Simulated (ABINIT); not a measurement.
**CdTe (F-43m): G0W0 with and without spin-orbit coupling**

Is the spin-orbit change of the gap of CdTe (F-43m) the same in DFT and in GW?

Calculated with ABINIT 10.8.3; PBE and many-body steps on it, plane waves.

**What was measured.**

- Gap 1.48 ± 0.02 eV: direct optical gap from Tauc analysis, 1.5 h deposition; UV-vis diffuse reflectance; film (electrodeposited 1.5 h on FTO, Te-rich) (“Electrodeposition of CdTe Thin Films for Solar Energy Water Splitting”, 2020, pmc:7177234).

- Gap 1.592 eV: near-band-edge L1 bound-exciton energy extrapolated to 0 K (Varshni), slightly below the true gap; temperature-dependent photoluminescence; 0 K; bulk crystal (vertical Bridgman single crystal) (“Photoluminescence characteristics of Cd1-xMnxTe single crystals grown by the vertical Bridgman method”, 2012, pmc:3275455).

- Gap 1.32 ± 0.02 eV: direct optical gap from Tauc analysis, 2.5 h deposition; UV-vis diffuse reflectance; film (electrodeposited 2.5 h on FTO, nearly stoichiometric) (“Electrodeposition of CdTe Thin Films for Solar Energy Water Splitting”, 2020, pmc:7177234).

Most raw output is cut from this account.

## Step 1: Starting point

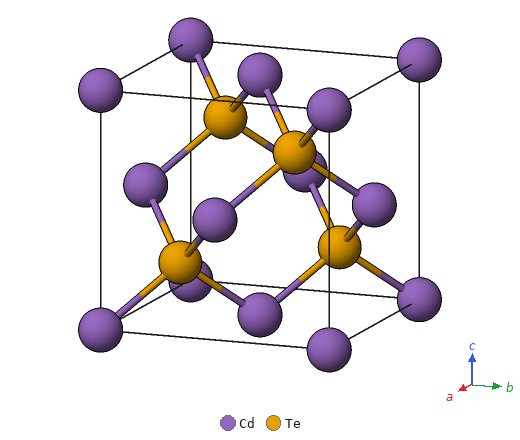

The cell as given, slightly off an axis (cadmium purple, tellurium orange). This picture shows the conventional cell, with its axes. Bonds to atoms that aren't drawn are left out. Some periodic images of atoms are drawn too.

The cell and positions come from the Crystallography Open Database and are kept as given unless a step says otherwise. Spin-orbit coupling is left out unless a step names it.

## Step 2: Empty states on the mesh, 4×4×4 mesh, 167 bands

This step: ABINIT 10.8.3; DFT, PBE, plane waves, norm-conserving pseudopotentials.

The sums over transitions need many empty states on a uniform mesh; this step solves for them.

The input, run.abi:

```
acell 3*1.0 Angstrom
rprim 
  0.000000000000 3.240000000000 3.240000000000
  3.240000000000 0.000000000000 3.240000000000
  3.240000000000 3.240000000000 0.000000000000
ntypat 2
znucl 48 52
natom 2
typat 1 2
xred 
  0.000000000000 0.000000000000 0.000000000000
  0.250000000000 0.250000000000 0.250000000000
pp_dirpath "pseudos"
pseudos "Cd.upf, Te.upf"
ecut 47
ngkpt 4 4 4
nshiftk 1
shiftk 0 0 0
kptopt 1
chksymbreak 0
iscf -2
irdden 1
istwfk *1
nband 167
nbdbuf 14
tolwfr 1e-09
nstep 60
prtvol 0
indata_prefix "in"
outdata_prefix "out"
tmpdata_prefix "tmp"
```

On the command line:

```sh
> OMP_NUM_THREADS=1 mpirun -n 8 abinit run.abi > log
```

Elapsed: 99 s, on 8 MPI ranks of Arm Neoverse N1, shared host; peak memory 0.83 GiB; 13 min of CPU time.

This step gave:

| Item | Value |
| --- | --- |
| gap | 0.7704 eV |
| k of the valence top | 0, 0, 0 |
| k of the conduction bottom | 0, 0, 0 |
| least direct gap | 0.7704 eV |
| k points computed | 8 |
| lowest point of the top converged band, above the valence top | 79.6662 eV |

On this mesh the gap is 0.770 eV.

The density comes from a self-consistent run that is not shown.

## Step 3: Screening, 4×4×4 mesh, 153 bands, screening to 149.7 eV

The RPA dielectric matrix is built and inverted for each q.

This step: RPA screening on PBE, plane waves, norm-conserving pseudopotentials.

Edit run.abi of step 2 so:

```diff
@@ -20,10 +20,11 @@
 chksymbreak 0
-iscf -2
-irdden 1
 istwfk *1
-nband 167
-nbdbuf 14
-tolwfr 1e-09
-nstep 60
-prtvol 0
+occopt 1
+irdwfk 1
+optdriver 3
+nband 153
+ecuteps 5.5
+inclvkb 0
+awtr 1
+symchi 1
 indata_prefix "in"
```

Wall time 2.3 min (8 MPI ranks); peak memory 2.7 GiB.

Numbers from this step:

```
ε∞ with local fields, on this mesh, along the program's q direction : 26.94
the same without local fields                                       : 28.24
plasma frequency                                                    : 29.86 eV
plane waves in the screening matrix                                 : 283
```

Local fields lower ε∞ by 5 %.

## Step 4: Scalar-relativistic

The self-energy is evaluated for the states that the input lists, and the levels follow from it, in one-shot runs by the linearised quasiparticle equation.

This step: G0W0 on PBE, plane waves, norm-conserving pseudopotentials.

Edit run.abi of step 3 so:

```diff
@@ -23,8 +23,15 @@
 irdwfk 1
-optdriver 3
+optdriver 4
 nband 153
+gwcalctyp 0
+ecutsigx 47
+symsigma 1
+nkptgw 1
+kptgw 
+  0.0000000000 0.0000000000 0.0000000000
+bdgw 
+  20 26
 ecuteps 5.5
-inclvkb 0
-awtr 1
-symchi 1
+irdscr 1
+ppmodel 1
 indata_prefix "in"
```

It took 14 s on 8 MPI ranks; peak memory 2.1 GiB; 1.8 min of CPU time.

This step gave:

* G0W0 gap on the points computed: 1.532 eV
* starting gap on the mesh: 0.7704 eV
* k of the valence top: 0, 0, 0
* k of the conduction bottom: 0, 0, 0
* Z at the valence top: 0.801
* Z at the conduction bottom: 0.813
* least direct G0W0 gap on the computed points: 1.532 eV

The gap on the mesh goes from 0.77 eV to 1.53 eV, a correction of +0.76 eV.

## Step 5: Empty states on the mesh, 4×4×4 mesh, 336 bands

This step: DFT, PBE with spin-orbit coupling, plane waves, norm-conserving pseudopotentials.

Edit run.abi of step 4 so:

```diff
@@ -15,2 +15,3 @@
 ecut 47
+nspinor 2
 ngkpt 4 4 4
@@ -20,18 +21,10 @@
 chksymbreak 0
+iscf -2
+irdden 1
 istwfk *1
-occopt 1
-irdwfk 1
-optdriver 4
-nband 153
-gwcalctyp 0
-ecutsigx 47
-symsigma 1
-nkptgw 1
-kptgw 
-  0.0000000000 0.0000000000 0.0000000000
-bdgw 
-  20 26
-ecuteps 5.5
-irdscr 1
-ppmodel 1
+nband 336
+nbdbuf 30
+tolwfr 1e-09
+nstep 60
+prtvol 0
 indata_prefix "in"
```

Wall time 11 min (8 MPI ranks); peak memory 1.4 GiB.

This step gave:

* gap: 0.4939 eV
* k of the valence top: 0, 0, 0
* k of the conduction bottom: 0, 0, 0
* least direct gap: 0.4939 eV
* k points computed: 8
* lowest point of the top converged band, above the valence top: 80.5052 eV

On this mesh the gap is 0.494 eV.

The density comes from a self-consistent run that is not shown, made with spin-orbit coupling and fully relativistic files.

## Step 6: Screening, 4×4×4 mesh, 306 bands, screening to 149.7 eV

This step: RPA screening on PBE with spin-orbit coupling, plane waves, norm-conserving pseudopotentials.

Edit run.abi of step 5 so:

```diff
@@ -21,10 +21,11 @@
 chksymbreak 0
-iscf -2
-irdden 1
 istwfk *1
-nband 336
-nbdbuf 30
-tolwfr 1e-09
-nstep 60
-prtvol 0
+occopt 1
+irdwfk 1
+optdriver 3
+nband 306
+ecuteps 5.5
+inclvkb 0
+awtr 1
+symchi 1
 indata_prefix "in"
```

It took 22 min on 8 MPI ranks; peak memory 8.8 GiB.

Numbers from this step:

```
ε∞ with local fields, on this mesh, along the program's q direction : 54.86
the same without local fields                                       : 56.68
plasma frequency                                                    : 29.86 eV
plane waves in the screening matrix                                 : 283
```

## Step 7: With spin-orbit coupling

This step: G0W0 on PBE with spin-orbit coupling, plane waves, norm-conserving pseudopotentials.

Edit run.abi of step 6 so:

```diff
@@ -24,8 +24,15 @@
 irdwfk 1
-optdriver 3
+optdriver 4
 nband 306
+gwcalctyp 0
+ecutsigx 47
+symsigma 0
+nkptgw 1
+kptgw 
+  0.0000000000 0.0000000000 0.0000000000
+bdgw 
+  41 48
 ecuteps 5.5
-inclvkb 0
-awtr 1
-symchi 1
+irdscr 1
+ppmodel 1
 indata_prefix "in"
```

It took 6.1 min on 8 MPI ranks; peak memory 5.3 GiB; 49 min of CPU time.

Numbers from this step:

```
G0W0 gap on the points computed              : 1.225 eV
starting gap on the mesh                     : 0.4939 eV
k of the valence top                         : 0, 0, 0
k of the conduction bottom                   : 0, 0, 0
Z at the valence top                         : 0.799
Z at the conduction bottom                   : 0.811
least direct G0W0 gap on the computed points : 1.225 eV
```

Against G0W0 in ABINIT (4×4×4 mesh, 153 bands, screening to 149.7 eV, Godby-Needs plasmon pole), the gap moves by −0.307 eV.

## Step 8: The runs together

Times are wall times on 8 MPI ranks of Arm Neoverse N1, shared host, good to a factor of about two. A run's time includes the screening step that it read.

```tsv
run	mesh	bands	screening cutoff (eV)	DFT gap (eV)	gap on the mesh (eV)	direct (eV)	ε∞ used	time
scalar-relativistic	4×4×4	153	149.7	0.770	1.532	1.532	26.94	2.5 min
with spin-orbit coupling	4×4×4	306	149.7	0.494	1.225	1.225	54.86	28 min
```

## Step 9: Summary of results

* scalar-relativistic: 1.532 eV
* with spin-orbit coupling: 1.225 eV
* known limits: not at the basis limit; mesh may overstate the screening; screening head approximate; no spin-orbit coupling in some runs; coarse k mesh

With spin-orbit coupling: −0.307 eV against scalar-relativistic, −0.276 eV of it in the start. Against experiment, by with spin-orbit coupling: the direct gap of 1.23 eV lies −0.25 eV from the measured 1.48 ± 0.02 eV (direct, 2020); the direct gap of 1.23 eV lies −0.37 eV from the measured 1.592 eV (exciton, 0 K, 2012); the direct gap of 1.23 eV lies −0.09 eV from the measured 1.32 ± 0.02 eV (direct, 2020). An exciton line or allowed optical edge lies below the quasiparticle gap by the binding energy; a forbidden edge can push the onset above it. These are gaps on the mesh, at modest bands and cutoff. The calculation has static nuclei and no excitons; a measured gap holds zero-point and thermal motion, which mostly lowers it. Bands and cutoff are finite, so the gap is not at the basis limit. The miss can reach some tenths of an eV and take either sign; the mesh is an error of its own. In the G0W0 runs levels were corrected at 1 k point alone, so a gap called «on the mesh» is the least over those, and an edge elsewhere would be missed. The 4×4×4 mesh is coarse for this cell, which bears on the long-range parts of exchange and screening. The RPA ε∞ on this mesh reaches over 25; with a narrow direct gap a coarse mesh can overstate it, and the correction is then too small. The long-wavelength limit of the screening leaves out the non-local commutator, which shifts ε∞.

[Paths, hosts, dates, memory and timing lines, banners, echoed tables and standing remarks are left out of the program output.]

[Logs are printed without paths, hosts, clocks, repeated set-up lines and the standing remarks that a program may print on its own settings, such as how far it seeks lower states.]

[Runs of the session that timed out or met a known fault of the program may be left out.]

[Hosts, paths, dates, database ids (printed as entryN), source tags and the programs' standing remarks are cut or masked in the printed files.]

[G0W0 gaps are taken among the corrected bands and points alone; a level outside them can change the order at an edge.]

[Where the unnamed code stands beside ABINIT at settings called matched, ABINIT's density can come from a denser mesh and the files from another edition; pairs whose starting gaps differed by over 0.03 eV were left out, so agreement reads better than it is.]
